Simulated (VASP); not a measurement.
# FeNi3 (Awaruite): fixed spin moments

What does it cost to change the moment of FeNi3 (Awaruite)? The start is a cell from a database of measured crystal structures.

Method: r2SCAN, spin-polarised from a ferromagnetic start; plane waves and PAW (Ni, Fe), in the first sound run; inputs show where later runs differ, in VASP 6.6.1.

### 1. Set-up

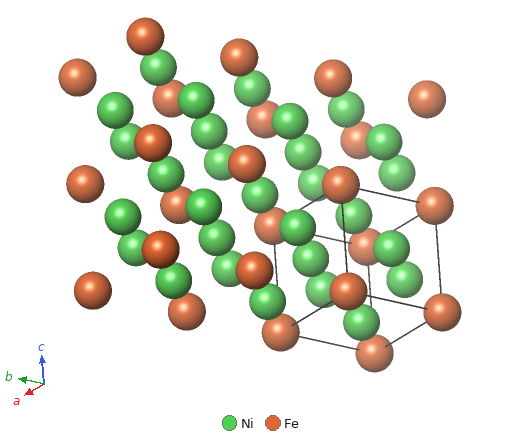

Start, viewed from a free direction; nickel green, iron orange. 1×3×2 cells are drawn. Some periodic images of atoms are drawn too.

### 2. Free moment

The unconstrained run gives the moment and the energy to count from.

File INCAR:

```
SYSTEM = FeNi3
PREC = Accurate
ENCUT = 350
EDIFF = 1E-06
NELM = 150
ISMEAR = 1
SIGMA = 0.05
LREAL = .FALSE.
ALGO = Normal
METAGGA = R2SCAN
LASPH = .TRUE.
NBANDS = 33
ISPIN = 2
MAGMOM = 1 1 1 3
LMAXMIX = 4
LORBIT = 11
LWAVE = .FALSE.
LCHARG = .FALSE.
AMIX = 0.2
BMIX = 1E-04
AMIX_MAG = 0.8
BMIX_MAG = 1E-04
NEDOS = 1500
```

File POSCAR:

```
FeNi3
1.0
    3.5450000000      0.0000000000      0.0000000000
    0.0000000000      3.5450000000      0.0000000000
    0.0000000000      0.0000000000      3.5450000000
Ni Fe
3 1
Direct
    0.5000000000      0.5000000000      0.0000000000
    0.5000000000      0.0000000000      0.5000000000
    0.0000000000      0.5000000000      0.5000000000
    0.0000000000      0.0000000000      0.0000000000
```

File KPOINTS:

```
Automatic mesh
0
Gamma
7 7 7
0 0 0
```

The projector-augmented-wave data sets are Ni and Fe (PBE family, release 64).

The run is started by

```console
> mpirun -np 1 vasp_std
```

Output:

```text
[banner, memory and clock lines left out]
running    1 mpi-ranks, on    1 nodes
 distrk:  each k-point on    1 cores,    1 groups
 distr:  one band on    1 cores,    1 groups

 POSCAR found type information on POSCAR NiFe
 POSCAR found :  2 types and       4 ions
|                                                                             |
|               ----> ADVICE to this user running VASP <----                  |
|                                                                             |
|     You enforced a specific xc type in the INCAR file but a different       |
|     [... a line on the potential file left out ...]
|     I HOPE YOU KNOW WHAT YOU ARE DOING!                                     |
|                                                                             |

 LDA part: xc-table for (None), standard interpolation
 POSCAR, INCAR and KPOINTS ok, starting setup
 FFT: planning ... GRIDC
 FFT: planning ... GRID_SOFT
 FFT: planning ... GRID
 WAVECAR not read
 entering main loop
       N       E                     dE             d eps       ncg     rms          rms(c)
DAV:   1     0.175652506298E+03    0.17565E+03   -0.13337E+04  2888   0.127E+03
DAV:   2    -0.457346732079E+02   -0.22139E+03   -0.20536E+03  2648   0.266E+02
DAV:   3    -0.593672862148E+02   -0.13633E+02   -0.13036E+02  2981   0.866E+01
DAV:   4    -0.595597105368E+02   -0.19242E+00   -0.19225E+00  3004   0.108E+01
DAV:   5    -0.595667276479E+02   -0.70171E-02   -0.70166E-02  3777   0.163E+00    0.220E+01
DAV:   6    -0.502402051545E+02    0.93265E+01   -0.12424E+01  3106   0.620E+01    0.136E+01
DAV:   7    -0.513901996709E+02   -0.11500E+01   -0.59497E+00  3101   0.470E+01    0.142E+01
DAV:   8    -0.505698163477E+02    0.82038E+00   -0.12806E+00  3624   0.266E+01    0.720E+00
DAV:   9    -0.506549042993E+02   -0.85088E-01   -0.44072E-01  3520   0.117E+01    0.462E+00
DAV:  10    -0.506688396255E+02   -0.13935E-01   -0.71748E-02  2989   0.203E+00    0.295E+00
DAV:  11    -0.506725873262E+02   -0.37477E-02   -0.29813E-02  3372   0.438E+00    0.580E-01
DAV:  12    -0.506729218048E+02   -0.33448E-03   -0.48728E-03  3585   0.117E+00    0.973E-02
DAV:  13    -0.506730462231E+02   -0.12442E-03   -0.48091E-04  2921   0.181E-01    0.748E-02
DAV:  14    -0.506730560351E+02   -0.98120E-05   -0.16795E-04  3888   0.242E-01    0.674E-02
DAV:  15    -0.506730684010E+02   -0.12366E-04   -0.47876E-05  3629   0.174E-01    0.248E-02
DAV:  16    -0.506730742812E+02   -0.58802E-05   -0.78311E-06  2800   0.292E-02    0.108E-02
DAV:  17    -0.506730810093E+02   -0.67281E-05   -0.34620E-06  2714   0.264E-02    0.436E-03
DAV:  18    -0.506730815747E+02   -0.56542E-06   -0.77348E-07  1497   0.983E-03
   1 F= -.50673082E+02 E0= -.50673088E+02  d E =0.188979E-04  mag=     5.0857
```

It took 64 s on 1 MPI rank of Intel Xeon 6975P-C (Granite Rapids), shared host; peak memory 0.16 GiB.

Lines that name or quote the potential files are left out of all logs, and their timing lines are given in words.

Parts of OUTCAR (step 2):

```text
ion  position               nearest neighbor table
   1  0.500  0.500  0.000-   2 2.51   3 2.51   4 2.51   2 2.51   3 2.51   2 2.51   4 2.51   2 2.51
                             3 2.51   4 2.51   3 2.51   4 2.51
   2  0.500  0.000  0.500-   1 2.51   3 2.51   4 2.51   1 2.51   4 2.51   1 2.51   3 2.51   1 2.51
                             3 2.51   4 2.51   4 2.51   3 2.51
   3  0.000  0.500  0.500-   1 2.51   2 2.51   4 2.51   1 2.51   4 2.51   2 2.51   4 2.51   4 2.51
                             1 2.51   2 2.51   1 2.51   2 2.51
   4  0.000  0.000  0.000-   1 2.51   2 2.51   3 2.51   2 2.51   3 2.51   1 2.51   3 2.51   3 2.51
                             1 2.51   2 2.51   2 2.51   1 2.51

  LATTYP: Found a simple cubic cell.
 ALAT       =     3.5450000000

 Subroutine GETGRP returns: Found 48 space group operations
 (whereof 48 operations were pure point group operations)

The static configuration has the point symmetry O_h .

 Found     20 irreducible k-points:

   k-points           NKPTS =     20   k-points in BZ     NKDIM =     20   number of bands    NBANDS=     33

   dimension x,y,z NGX =    24 NGY =   24 NGZ =   24
   dimension x,y,z NGXF=    48 NGYF=   48 NGZF=   48

   ENCUT  =  350.0 eV  25.72 Ry    5.07 a.u.   5.41  5.41  5.41*2*pi/ulx,y,z

   NELECT =      38.0000    total number of electrons

 k-points in reciprocal lattice and weights: Automatic mesh
   0.00000000  0.00000000  0.00000000       0.003
   0.14285714  0.00000000  0.00000000       0.017
   0.28571429  0.00000000  0.00000000       0.017
   0.42857143  0.00000000  0.00000000       0.017
   0.14285714  0.14285714  0.00000000       0.035
   0.28571429  0.14285714  0.00000000       0.070
   0.42857143  0.14285714  0.00000000       0.070
   0.28571429  0.28571429  0.00000000       0.035
   0.42857143  0.28571429  0.00000000       0.070
[...]
0.42857143  0.42857143  0.28571429       0.070
   0.42857143  0.42857143  0.42857143       0.023

 average (electrostatic) potential at core
       1 -88.1833       2 -88.1833       3 -88.1833       4 -46.7558

 E-fermi :   8.6456

 spin component 1
 k-point     1 :       0.0000    0.0000    0.0000
  band No.  band energies     occupation
    ...
     17       7.2916      1.00000
     18       7.3779      1.00000
     19       7.4726      1.00000
     20       7.4726      1.00000
     21       7.4727      1.00000
     22      10.8263      0.00000
     23      10.8264      0.00000
     24      10.8264      0.00000
     25      17.4396      0.00000
     26      17.4396      0.00000
    ...

 k-point     2 :       0.1429    0.0000    0.0000
  band No.  band energies     occupation
    ...
     17       7.2622      1.00000
     18       7.2727      1.00000
     19       7.2727      1.00000
     20       7.3075      1.00000
     21       7.4730      1.00000
     22       9.5304     -0.00000
     23      11.5404      0.00000
     24      11.5404      0.00000
     25      17.5093      0.00000
     26      17.7785      0.00000
    ...

 k-point     3 :       0.2857    0.0000    0.0000
  band No.  band energies     occupation
    ...
     18       7.0167      1.00000
     19       7.2301      1.00000
     20       7.2578      1.00000
     21       7.4735      1.00000
     22       7.5000      1.00000
     23      13.1130      0.00000
     24      13.1130      0.00000
     25      17.7335      0.00000
     26      17.9960      0.00000
     27      19.6578      0.00000
    ...

 k-point     4 :       0.4286    0.0000    0.0000
  band No.  band energies     occupation
    ...
     18       6.6784      1.00000
     19       6.7334      1.00000
     20       7.1783      1.00000
     21       7.2547      1.00000
     22       7.4738      1.00000
     23      15.0726      0.00000
     24      15.0726      0.00000
     25      17.2790      0.00000
     26      17.2790      0.00000
     27      18.0913      0.00000
    ...

 k-point     5 :       0.1429    0.1429    0.0000
  band No.  band energies     occupation
    ...
     17       7.1821      1.00000
     18       7.2169      1.00000
     19       7.2418      1.00000
     20       7.2451      1.00000
     21       7.3707      1.00000
     22      10.1958      0.00000
     23      10.2443      0.00000
     24      12.1425      0.00000
     25      17.6592      0.00000
     26      19.3355      0.00000
    ...

 k-point     6 :       0.2857    0.1429    0.0000
  band No.  band energies     occupation
    ...
     18       6.9924      1.00000
     19       7.1541      1.00000
     20       7.1674      1.00000
     21       7.3366      1.00000
     22       8.2818      1.00000
     23      11.5822      0.00000
     24      13.5846      0.00000
     25      16.9099      0.00000
     26      18.3701      0.00000
     27      19.8004      0.00000
    ...

  Total       -1.7411277     -1.7411277     -1.7411277      0.0000000      0.0000000     -0.0000000
  in kB      -62.6170335    -62.6170335    -62.6170335      0.0000000      0.0000000     -0.0000000
  external PRESSURE =     -62.6170335 kB  Pullay stress =       0.0000000 kB

  energy-cutoff  :      350.00
  volume of cell :       44.55
      direct lattice vectors                 reciprocal lattice vectors
     3.545000000  0.000000000  0.000000000     0.282087447  0.000000000  0.000000000
     0.000000000  3.545000000  0.000000000     0.000000000  0.282087447  0.000000000
     0.000000000  0.000000000  3.545000000     0.000000000  0.000000000  0.282087447

 POSITION                                       TOTAL-FORCE (eV/Angst)
 -----------------------------------------------------------------------------------
      1.77250      1.77250      0.00000         0.000000      0.000000      0.000000
      1.77250      0.00000      1.77250         0.000000      0.000000      0.000000
      0.00000      1.77250      1.77250         0.000000      0.000000      0.000000
      0.00000      0.00000      0.00000         0.000000      0.000000      0.000000
 -----------------------------------------------------------------------------------
    total drift:                                0.000000     -0.000000     -0.000000

  FREE ENERGIE OF THE ION-ELECTRON SYSTEM (eV)
  ---------------------------------------------------
  free  energy   TOTEN  =       -50.6730815747 eV

  energy  without entropy=      -50.6731004726  energy(sigma->0) =      -50.67308787

 total charge
# of ion       s       p       d       tot
------------------------------------------
    1        0.521   0.537   8.316   9.373
    2        0.521   0.537   8.316   9.373
    3        0.521   0.537   8.316   9.373
    4        0.482   0.534   6.032   7.048
--------------------------------------------------
tot          2.045   2.144  30.979  35.168

 magnetization (x)
# of ion       s       p       d       tot
------------------------------------------
    1       -0.022  -0.076   0.781   0.683
    2       -0.022  -0.076   0.781   0.683
    3       -0.022  -0.076   0.781   0.683
    4        0.022  -0.015   3.154   3.161
--------------------------------------------------
tot         -0.044  -0.243   5.497   5.211

[... 6 further parts left out ...]
```

The magnetic state follows from one typed start and may not be the lowest. The k-mesh is coarse for a metal. SCAN-type functionals tend to overstate the moments of itinerant magnets. The PAW data sets were made with PBE, which is usual practice but a small mismatch for other functionals.

Numbers from this step:

```
electronic steps                                  : 18
electrons                                         : 38
free energy (TOTEN)                               : -50.6731 eV
Fermi energy                                      : 8.646 eV
moment of the cell, from the last line of the log : 5.09 μB
metallic                                          : yes
DOS at the Fermi level                            : 2.224 states/eV/cell
```

Spin moment in the PAW sphere by atom:

| atom | spin moment in the PAW sphere (μB) |
| --- | --- |
| Ni1 | 0.68 |
| Ni2 | 0.68 |
| Ni3 | 0.68 |
| Fe4 | 3.16 |

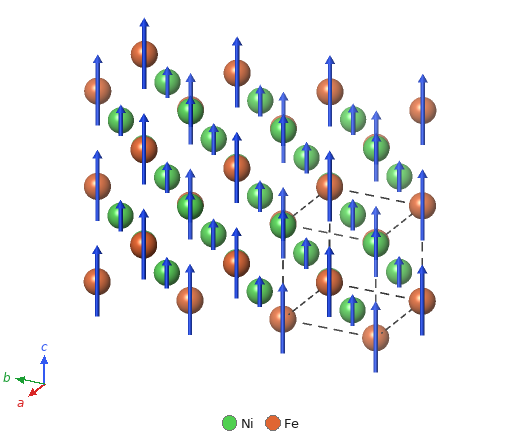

Spin moment in the PAW sphere as arrows, the longest 3.16 μB. Up and down stand for the sign. Arrows give size and sign along the axis of quantisation, drawn up and down the page. Each arrow also spans its atom, so small moments look longer than they are. 1×3×2 cells are drawn. Some periodic images of atoms are drawn too.

The density of states has structure finer than the step of the table below, so its rows give means over 1 eV, whole bins alone (the curve runs from -11.5 to 7.89 eV). Peaks (eV: height): total up -3.2: 10.1, -2.8: 6.68, -1.7: 7.37, -1.5: 10.2; total down -2.1: 7.32, -1.8: 7.42, -0.9: 7.20, 0.8: 7.38; Ni s up -8.3: 0.421, -6.4: 0.357, -5.8: 0.434, -5.6: 0.562; Ni s down -8.5: 0.440, -6.4: 0.494, -5.2: 0.452, -4.6: 0.691; Ni p up 2.2: 0.872, 2.9: 0.431, 3.6: 0.542, 6.4: 0.404.

Means over bins of 0.073 eV. Density of states against energy, zero at the Fermi level; means over each step; 7 of 14 lines; values in states/eV/cell:

| energy (eV) | total up | total down | Ni s up | Ni s down | Ni p up | Ni p down | Ni d up |
| --- | --- | --- | --- | --- | --- | --- | --- |
| -11 | 0 | 0 | 0 | 0 | 0 | 0 | 0 |
| -10 | 0.00281 | 0.0223 | 0.00150 | 0.0117 | 0 | 2.6e-4 | 0 |
| -9 | 0.0902 | 0.139 | 0.0453 | 0.0697 | 0.00255 | 0.00660 | 1.5e-4 |
| -8 | 0.185 | 0.212 | 0.0839 | 0.0935 | 0.0123 | 0.0178 | 0.00220 |
| -7 | 0.314 | 0.284 | 0.118 | 0.113 | 0.0320 | 0.0337 | 0.0142 |
| -6 | 1.49 | 0.436 | 0.263 | 0.142 | 0.0881 | 0.0612 | 0.327 |
| -5 | 3.58 | 0.943 | 0.0885 | 0.192 | 0.144 | 0.0913 | 1.18 |
| -4 | 3.05 | 1.94 | 0.0419 | 0.130 | 0.117 | 0.123 | 1.67 |
| -3 | 5.33 | 3.20 | 0.0432 | 0.0216 | 0.161 | 0.172 | 4.03 |
| -2 | 4.88 | 4.66 | 0.0212 | 0.0360 | 0.0553 | 0.246 | 4.24 |
| -1 | 2.49 | 3.99 | 0.0395 | 0.0161 | 0.0538 | 0.148 | 2.10 |
| 0 | 0.627 | 2.21 | 0.0502 | 0.00411 | 0.117 | 0.0421 | 0.273 |
| 1 | 0.347 | 3.65 | 0.0305 | 0.0407 | 0.0807 | 0.0829 | 0.117 |
| 2 | 0.653 | 0.601 | 0.0512 | 0.0170 | 0.182 | 0.0703 | 0.183 |
| 3 | 0.269 | 0.786 | 0.0171 | 0.0288 | 0.0951 | 0.146 | 0.0540 |
| 4 | 0.353 | 0.385 | 0.0189 | 0.0140 | 0.115 | 0.101 | 0.0818 |
| 5 | 0.315 | 0.491 | 0.0260 | 0.0177 | 0.103 | 0.141 | 0.0680 |
| 6 | 0.571 | 0.0175 | 0.125 | 0.00164 | 0.107 | 0.00420 | 0.141 |
| 7 | 0.546 | 0.736 | 0.102 | 0.139 | 0.121 | 0.132 | 0.125 |

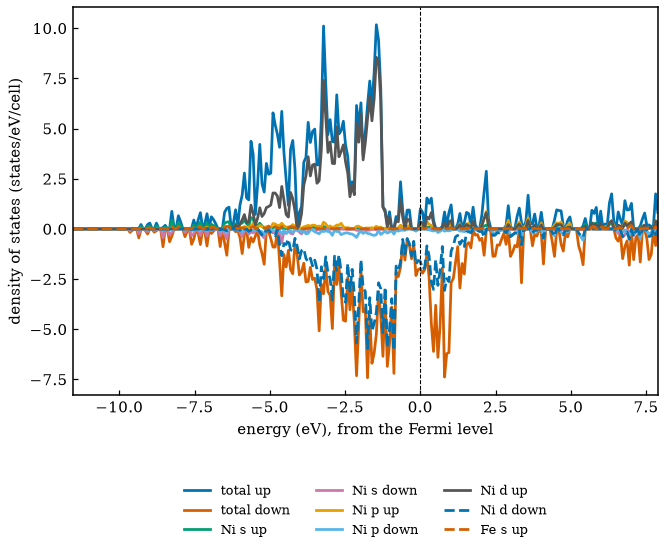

Density of states, plotted against energy. Down spins are drawn negative.

[end of part 1 of 3]

[Lines on the potential files, build, host, timing and source positions are cut from VASP's logs without a mark.]

[Logs are printed without paths, hosts, clocks, repeated set-up lines and the standing remarks that a program may print on its own settings, such as how far it seeks lower states.]

[Hosts, paths, dates, database ids (printed as entryN), source tags and the programs' standing remarks are cut or masked in the printed files.]

[Runs that stopped without an error message from VASP are left out.]

[In band tables of VASP the shares of atoms and orbitals are scaled to a sum of 1 inside the atoms' spheres.]
